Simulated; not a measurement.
**Ag_Ca in CaO (Fm-3m): charge-transition levels and formation energies**

Aim: at which Fermi levels does Ag_Ca in CaO (Fm-3m) change its charge? The model is a cell of 54 host atoms with 1 Ca taken out and 1 Ag put in.

Calculated with an electronic-structure code; place-levels on r2SCAN runs: charge-transition levels and formation energies with image-charge correction and potential alignment at the atomic sites; PAW set soft_1.

### Step 1. The structure

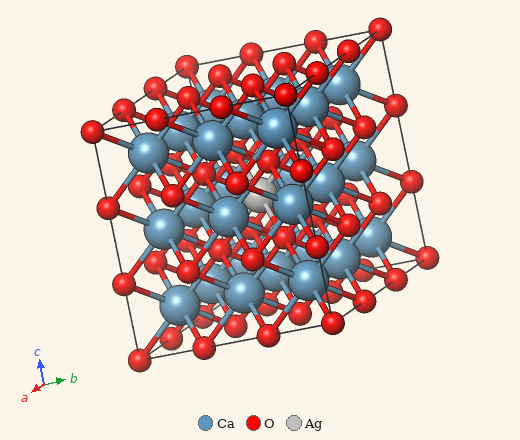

The starting structure, seen slightly off an axis (calcium blue, oxygen red, silver light grey). Bonds to atoms that aren't drawn are left out. Some periodic images of atoms are drawn too.

The cell holds 54 atoms: 26 Ca, 27 O and 1 Ag. Cell: a = 10.173 Å, b = 10.173 Å, c = 10.173 Å, α = 60.0°, β = 60.0°, γ = 60.0°. It derives from CaO (space group Fm-3m). Nearest the centre at fractional (0.667, 0.667, 0.333): Ag51 at 0.00 Å, O28 at 2.40 Å, O44 at 2.40 Å, O32 at 2.40 Å, O34 at 2.40 Å, O46 at 2.40 Å, O50 at 2.40 Å, Ca21 at 3.39 Å.

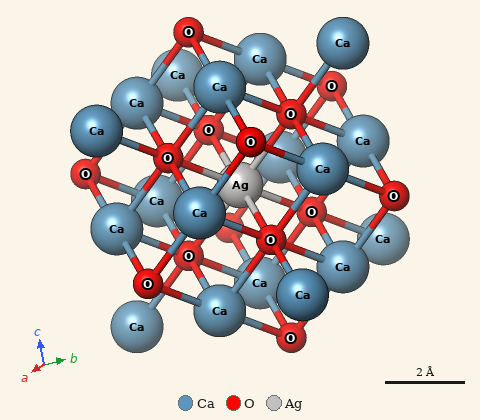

The atoms within 5 Å of the centre.

Coordinates:

```xyz
54
Lattice="0.0000 7.1931 7.1931 7.1931 0.0000 7.1931 7.1931 7.1931 0.0000" Properties=species:S:1:pos:R:3 pbc="T T T"
Ca    0.0000    0.0000    0.0000
O     2.3977    2.3977    2.3977
Ca    2.3977    2.3977    0.0000
O     4.7954    4.7954    2.3977
Ca    4.7954    4.7954    0.0000
O     7.1931    7.1931    2.3977
Ca    2.3977    0.0000    2.3977
O     4.7954    2.3977    4.7954
Ca    4.7954    2.3977    2.3977
O     7.1931    4.7954    4.7954
Ca    7.1931    4.7954    2.3977
O     9.5908    7.1931    4.7954
Ca    4.7954    0.0000    4.7954
O     7.1931    2.3977    7.1931
Ca    7.1931    2.3977    4.7954
O     9.5908    4.7954    7.1931
Ca    9.5908    4.7954    4.7954
O    11.9885    7.1931    7.1931
Ca    0.0000    2.3977    2.3977
O     2.3977    4.7954    4.7954
Ca    2.3977    4.7954    2.3977
O     4.7954    7.1931    4.7954
Ca    4.7954    7.1931    2.3977
O     7.1931    9.5908    4.7954
Ca    2.3977    2.3977    4.7954
O     4.7954    4.7954    7.1931
Ca    4.7954    4.7954    4.7954
O     7.1931    7.1931    7.1931
Ca    7.1931    7.1931    4.7954
O     9.5908    9.5908    7.1931
Ca    4.7954    2.3977    7.1931
O     7.1931    4.7954    9.5908
Ca    7.1931    4.7954    7.1931
O     9.5908    7.1931    9.5908
Ca    9.5908    7.1931    7.1931
O    11.9885    9.5908    9.5908
Ca    0.0000    4.7954    4.7954
O     2.3977    7.1931    7.1931
Ca    2.3977    7.1931    4.7954
O     4.7954    9.5908    7.1931
Ca    4.7954    9.5908    4.7954
O     7.1931   11.9885    7.1931
Ca    2.3977    4.7954    7.1931
O     4.7954    7.1931    9.5908
Ca    4.7954    7.1931    7.1931
O     7.1931    9.5908    9.5908
Ca    7.1931    9.5908    7.1931
O     9.5908   11.9885    9.5908
Ca    4.7954    4.7954    9.5908
O     7.1931    7.1931   11.9885
Ag    7.1931    7.1931    9.5908
O     9.5908    9.5908   11.9885
Ca    9.5908    9.5908    9.5908
O    11.9885   11.9885   11.9885
```

Known beforehand: the electronic dielectric constant, 3.85, and the static one, 16.67, computed on the host (DFPT, PBEsol, on the r2SCAN cell), and a cell off the functional's own equilibrium shifts the ionic part.

The cell's shortest repeat is 10.2 Å.

### Step 2. What was run first

A transition level is the Fermi level at which two charge states cost the same, so each charge needs its own total energy, at its own relaxed structure.

Random displacements of about 0.05 Å break the site symmetry at the start, so that the relaxation can reach a distorted minimum if there is one. Forces are taken at one point at (¼, ¼, ¼). The cell holds 1 electron more than the neutral one, with a uniform background that keeps it neutral on the whole.

The sampling was tested on the host first: at the k-points planned (1x1x1 shifted 0.25 0.25 0.25) its energy lies 0.005 eV an atom from the dense-mesh value, under the bound of 0.02 eV set for this test; that bounds the host's error, not the defect's.

One of the inputs; charge, spin and start change from state to state.

qm1.relax/input.yaml

```yaml
crystal:
  lattice:
    - [0.0, 2.39769239, 2.39769239]
    - [2.39769239, 0.0, 2.39769239]
    - [2.39769239, 2.39769239, 0.0]
  atoms:
    - { symbol: Ca, position: [0.0, 0.0, 0.0] }
    - { symbol: O, position: [0.5, 0.5, 0.5] }
  supercell: [3, 3, 3]
  defects: [{ substitution: { at: 50, symbol: Ag } }]
total_charge: -1
basis:
  ecutwfc: 500
  xc_grid: 2
hamiltonian:
  xc: r2scan
  pseudopotentials: { kind: paw, paw: { folder: soft_1 } }
kpoints:
  mp_grid: { grid: [1, 1, 1], shift: [0.25, 0.25, 0.25] }
scf:
  occupations: { method: fixed }
  max_iter: 80
output:
  forces: true
  charged_corrections: { epsilon: 3.85, static_epsilon: 16.67 }
relax:
  f_tol: 0.02
  max_steps: 80
  random_displacement: { amplitude: 0.05, seed: 7604 }
checkpoint:
  write: "../qm1.relax.run"
  compress: false
  write_wavefunctions: true
  write_every: 100000
```

Launch:

```console
> dft run input.yaml --threads 4 --pin off --max-ram 15073MiB --backend cpu --events-out ev --progress --plain --runs-dir out
```

Defect states can disperse in a cell of this size, so the energy is taken again at a 2×2×2 shifted mesh, on the relaxed structure.

The run of this state that the levels use, under r2SCAN:

qm1.point/input.yaml

```yaml
crystal:
  checkpoint: "../qm1.relax.run"
  host: checkpoint
total_charge: -1
basis:
  ecutwfc: 500
  xc_grid: 2
hamiltonian:
  xc: r2scan
  pseudopotentials: { kind: paw, paw: { folder: soft_1 } }
kpoints:
  mp_grid: { grid: [2, 2, 2], shift: [0.5, 0.5, 0.5] }
scf:
  occupations: { method: fermi_dirac, width: 0.01 }
  max_iter: 80
output:
  forces: true
  eigenvalues: true
  charged_corrections:
    epsilon: 3.85
    static_epsilon: 16.67
    defect_position: [0.666667, 0.666667, 0.333333]
  eigenstates: { localisation: true }
  populations: true
  band_densities: [{ bands: [v1, v1] }, { bands: [c1, c1] }]
  write_density: true
  write_potential: true
  volumetric_format: npy
  elf: true
checkpoint:
  read: "../qm1.relax.run"
  write: "../qm1.point.run"
  compress: false
  write_wavefunctions: false
  write_every: 100000
```

Relaxations under r2SCAN at one point at (¼, ¼, ¼); times on 4 threads of Intel Xeon 6975P-C (Granite Rapids), shared host:

```csv
charge,moment (μB),occupations,outcome,steps,largest displacement against the far atoms (Å),time
−1,0,fixed,converged,5,0.13,37 s
0,1,fixed,converged,7,0.12,2 min
+1,0,fixed,not converged,1,-,69 s
+1,0,fermi-dirac,converged,11,0.32,93 s
+1,2,fixed,converged,5,0.05,85 s
```

Single points under r2SCAN at a 2×2×2 shifted mesh; times on 4 threads of Intel Xeon 6975P-C (Granite Rapids), shared host:

```
charge  moment (μB)  occupations    outcome  time
    −1            0  fermi-dirac  converged  39 s
     0            1  fermi-dirac  converged  84 s
    +1            0  fermi-dirac  converged  41 s
    +1            2  fermi-dirac  converged  90 s
```

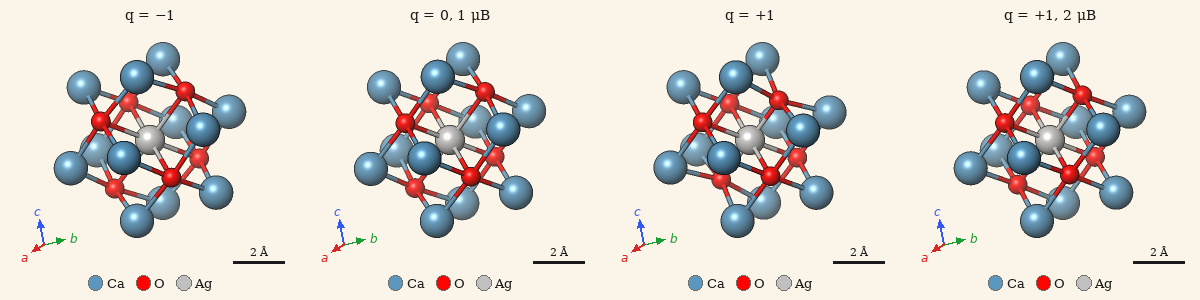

The structures near the centre after relaxation with r2SCAN, by charge.

Distances (Å) from Ag51 to the nearest atoms after relaxation with r2SCAN:

| charge | moment (μB) | 1. | 2. | 3. | 4. | 5. | 6. |
| --- | --- | --- | --- | --- | --- | --- | --- |
| −1 | 0 | O 2.53 | O 2.53 | O 2.53 | O 2.53 | O 2.53 | O 2.53 |
| 0 | 1 | O 2.31 | O 2.31 | O 2.48 | O 2.48 | O 2.52 | O 2.52 |
| +1 | 0 | O 2.08 | O 2.08 | O 2.46 | O 2.46 | O 2.46 | O 2.46 |
| +1 | 2 | O 2.34 | O 2.34 | O 2.34 | O 2.34 | O 2.34 | O 2.34 |

### Step 3. place-levels, r2SCAN

A charged cell interacts with its images and the background, and its potential has another zero than the host's. place-levels removes the first by a point-charge model, screened by the static dielectric constant since the ions have relaxed around the charge, and the second by comparing potentials at atoms far from the defect.

The host is a run of the defect-free crystal in the same cutoffs, grids and k-points, so that basis and sampling errors cancel in part in the differences. The host is run in a cell of 2 atoms on a matching mesh. Its band edges are searched through the zone by a band path, so the gap is smaller than, or equal to, that on the mesh. Chemical potentials are energies per atom of Ca (fcc) and Ag (fcc), run with the same functional and cutoff.

levels.point.yaml

```yaml
host:
  run: host.point.run
states: [qm1.point.run, q0_M1.point.run, qp1.point.run, qp1_M2.point.run]
geometry_from:
  qm1.point.run: qm1.relax.run
  q0_M1.point.run: q0_M1.relax.run
  qp1.point.run: qp1.relax_smeared.run
  qp1_M2.point.run: qp1_M2.relax.run
chemical_potentials:
  Ca:
    energy: -1821.671293
    dataset: <sha256 of the dataset>
  Ag:
    energy: -7604.007073
    dataset: "<sha256 of the dataset>"
epsilon: 3.85
static_epsilon: 16.67
vertical:
  - { from: qm1.point.run, to: qm1.point_neutral.run }
  - { from: qp1.point.run, to: qp1.point_neutral.run }
  - { from: qp1_M2.point.run, to: qp1_M2.point_neutral.run }
```

Launch:

```console
> dft place-levels levels.point.yaml -- --threads 4 --pin off --max-ram 15073MiB
```

Numbers of over 12 decimals in the logs are rounded to 6 here.

Output:

```text
[... repeated set-up lines and file paths are left out, and long positions are rounded to six places ...]
(+1/0) 0.493 eV above the valence edge, 3.704 eV under the conduction edge
(0/-1) 0.999 eV above the valence edge, 3.198 eV under the conduction edge
formation energy of charge +1: +6.012 eV with the Fermi level at the valence edge
formation energy of charge 0: +6.505 eV with the Fermi level at the valence edge
formation energy of charge -1: +7.505 eV with the Fermi level at the valence edge
vertical -1 to 0: no energy, since no alignment is typed
  the change from vertical[0].from (qm1.point.run) to vertical[0].to (qm1.point_neutral.run): by its potential at epsilon 3.85 it stands at 0.667 0.666 0.334, with an rms radius of about 2.8 Å (1.6 1.6 1.6 Å across the planes of the cell's vectors); [...]
vertical +1 to 0: no energy, since no alignment is typed
  the change from vertical[1].from (qp1.point.run) to vertical[1].to (qp1.point_neutral.run): by its potential at epsilon 3.85 it stands at 0.666 0.667 0.333, with an rms radius of about 2.5 Å (1.4 1.4 1.4 Å across the planes of the cell's vectors); [...]
vertical +1 to 0: no energy, since no alignment is typed
  the change from vertical[2].from (qp1_M2.point.run) to vertical[2].to (qp1_M2.point_neutral.run): by its potential at epsilon 3.85 it stands at 0.666 0.667 0.334, with an rms radius of about 2.5 Å (1.4 1.4 1.4 Å across the planes of the cell's vectors); [...]
  edges by r2scan, gap 4.197 eV; the host is sampled to repeats of 20.35 Å
  the defect's cells are sampled to repeats of 20.35 Å, like sampling
  charge +1: -70424.2914 eV with its correction of +0.258 eV, at epsilon 16.67, aligned at sites: +0.1205 eV, mean over 21 atomic sites at or beyond 5.09 Å from the defect at [0.6667, 0.6667, 0.3333], with +0.000000 for the charge's moments and without [...]
  charge 0: +0.000 eV for its dipole among its images, +0.000 omitted
  charge -1: -70407.9250 eV with its correction of +0.042 eV, at epsilon 16.67, aligned at sites: +0.0955 eV, mean over 21 atomic sites at or beyond 5.09 Å from the defect at [0.6667, 0.6667, 0.3333], with +0.000000 for the charge's moments and without [...]
  charge +1: states[2] (qp1.point.run) stands 0.270 eV higher, with a moment of 0.00 μB against 2.00
  of states[3] (qp1_M2.point.run): it parts from the run at its places by a charge that spreads by about 1.4 Å along one vector (1.4 Å or more is wide), by its potential at epsilon 3.85, taken for that of held ions (one typed too small widens it), where the [...]
  of states[1] (q0_M1.point.run): its alignment with the host at atomic sites is doubtful: the cell is too small to show whether the defect's potential has decayed: take a larger one; stability_check_not_made
  of states[0] (qm1.point.run): it parts from the run at its places by a charge that spreads by about 1.6 Å along one vector (1.4 Å or more is wide), by its potential at epsilon 3.85, taken for that of held ions (one typed too small widens it), where the cell [...]
  of states[2] (qp1.point.run): its alignment with the host at atomic sites is doubtful: the cell is too small to show whether the defect's potential has decayed: take a larger one
  of vertical[0].from (qm1.point.run): it parts from the run at its places by a charge that spreads by about 1.6 Å along one vector (1.4 Å or more is wide), by its potential at epsilon 3.85, taken for that of held ions (one typed too small widens it), where [...]
  vertical[0].to (qm1.point_neutral.run): levels filled in part (TS 0.009 eV): its energy is of no whole electron's
  of vertical[0].to (qm1.point_neutral.run): stability_check_not_made
  of vertical[1].to (qp1.point_neutral.run): stability_check_not_made
  of vertical[2].from (qp1_M2.point.run): stability_check_not_made; [...]
  vertical[2].to (qp1_M2.point_neutral.run): levels filled in part (TS 0.011 eV): its energy is of no whole electron's
  of vertical[2].to (qp1_M2.point_neutral.run): it set out from the moments of a save, which an earlier run chose (saved_moments_taken); stability_check_not_made
```

Elapsed: 0.32 s, on 4 threads of Intel Xeon 6975P-C (Granite Rapids), shared host.

Levels between the charges placed, in eV above the valence top:

```
        gap (eV)  (+1/0)  (0/−1)
r2SCAN      4.20    0.49    1.00
```

Corrections by state:

| charge | moment (μB) | image terms and alignment (eV) | band filling (eV) | ε used | over the lowest of its charge, as the program ranks them, band filling apart (eV) |
| --- | --- | --- | --- | --- | --- |
| +1 | 2.0 | 0.258 | - | 16.67 | 0.000 |
| 0 | 1.0 | 0.000 | - | - | 0.000 |
| −1 | 0.0 | 0.042 | - | 16.67 | 0.000 |
| +1 | 0.0 | 0.257 | - | 16.67 | 0.270 |

The charged structures listed were also run neutral, and place-levels reads from each pair, by the potential or the spins, how wide the charge is by which they differ; that can be the carrier of either run.

```csv
charge,rms radius (Å),spread where it is widest against the cell (Å),wide from (Å),reading
+1,2.5,1.45,1.44,wide
−1,2.8,1.63,1.44,wide
```

The neutral runs of these pairs need not share the spin of the lowest neutral state, and very wide values only mean spread over the cell.

From the program's caveats on the states, each cut to its opening words:

- charge +1 (2 μB): it parts from the run at its places by a charge that spreads by about 1.4 Å along one vector (1.4 Å or more is wide), by its potential at epsilon 3.85, taken [...]
- charge +1 (2 μB), 0 (1 μB), −1, +1: its alignment with the host at atomic sites is doubtful: the cell is too small to show whether the defect's potential has decayed: take a larger one
- charge +1 (2 μB), 0 (1 μB): flagged: stability check not made
- charge −1: it parts from the run at its places by a charge that spreads by about 1.6 Å along one vector (1.4 Å or more is wide), by its potential at epsilon 3.85, taken [...]

The host's formation energy from the elements is -3.216 eV per atom; it sets how far the chemical potentials can move.

Limit set by the element alone; other compounds of these elements are not counted. Chemical potentials from the elements' reference states: Ca 0.00 eV, O -6.43 eV, Ag 0.00 eV. Formation energies (Ca-rich), with the Fermi level at the valence top and at the conduction bottom (gap 4.20 eV):

```
charge  at valence top (eV)  at conduction bottom (eV)  correction included (eV)
    +1                 6.01                      10.21                      0.26
     0                 6.51                       6.51                      0.00
    −1                 7.50                       3.31                      0.04
```

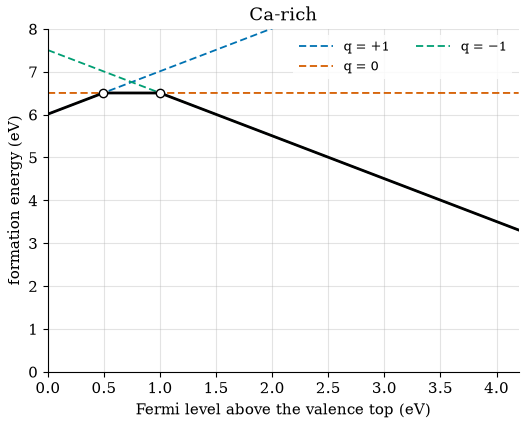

Formation energy against Fermi level; the thick line follows the lowest charge state and circles mark the transition levels.

Limit set by the element alone; other compounds of these elements are not counted. Chemical potentials from the elements' reference states: O 0.00 eV, Ca -6.43 eV, Ag 0.00 eV. Formation energy by charge state (O-rich; gap 4.20 eV):

```csv
charge,at valence top (eV),at conduction bottom (eV),correction included (eV)
+1,-0.42,3.78,0.26
0,0.07,0.07,0.00
−1,1.07,-3.13,0.04
```

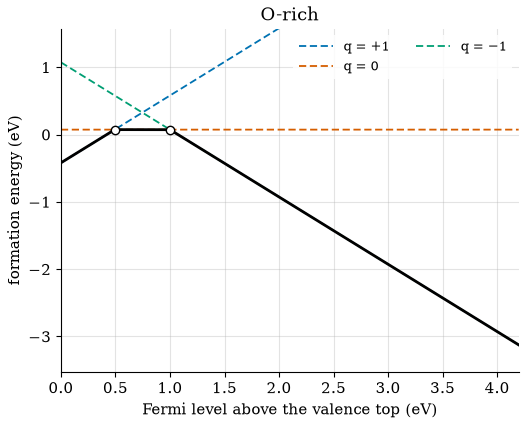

Formation energy against Fermi level; the thick line follows the lowest charge state and circles mark the transition levels.

### Step 4. Outcome

| Property | Result |
| --- | --- |
| gap of the host | 4.20 eV (r2SCAN) |
| level (plus 1/0) | 0.49 eV above the valence top |
| level (0/minus 1) | 1.00 eV above the valence top |
| lowest of the charges placed, just above the valence top (0.02 eV) | +1 |
| lowest of the charges placed, just below the conduction bottom (0.02 eV) | −1 |
| lowest formation energy at mid-gap of the charges run, Ca-rich | 5.41 eV |
| lowest formation energy at mid-gap of the charges run, O-rich | -1.03 eV |

In words: Of the charges placed (−1, 0 and +1), the lowest changes at 0.49 eV (+1/0) and 1.00 eV (0/−1) above the valence top, in a gap of 4.20 eV. Charges above +1 and below −1 were not placed, so these runs say nothing of levels that involve them. States placed: +1 at 2 μB and 0 μB; 0 at 1 μB; −1 at 0 μB. Other spin states or structures, where not listed, weren't placed. Ag is taken at its element; compounds, which aren't counted here, bound the chemical potentials and would shift these formation energies. The program doubts the alignment of potentials for at least one state, a sign that the cell is small. Limits: r2SCAN makes the gap too small and tends to spread out bound carriers; where a gas molecule sets a chemical potential or the host's formation energy, its binding is uncorrected; spin–orbit coupling, which can matter with heavy atoms, is left out.

[Logs are printed without paths, hosts, clocks, repeated set-up lines and the standing remarks that a program may print on its own settings, such as how far it seeks lower states.]

[Hosts, paths, dates, database ids (printed as entryN), source tags and the programs' standing remarks are cut or masked in the printed files.]

[Where a table of states has a column of steps, it counts the stored structures, which are thinned; the runs took as many ionic steps or more.]

[A defect's name tells the site on which it was built; relaxed atoms can leave that site.]

[For some hosts the program warned that the k-mesh of the response run may be too coarse for force constants and the static dielectric constant; such warnings are not shown here.]
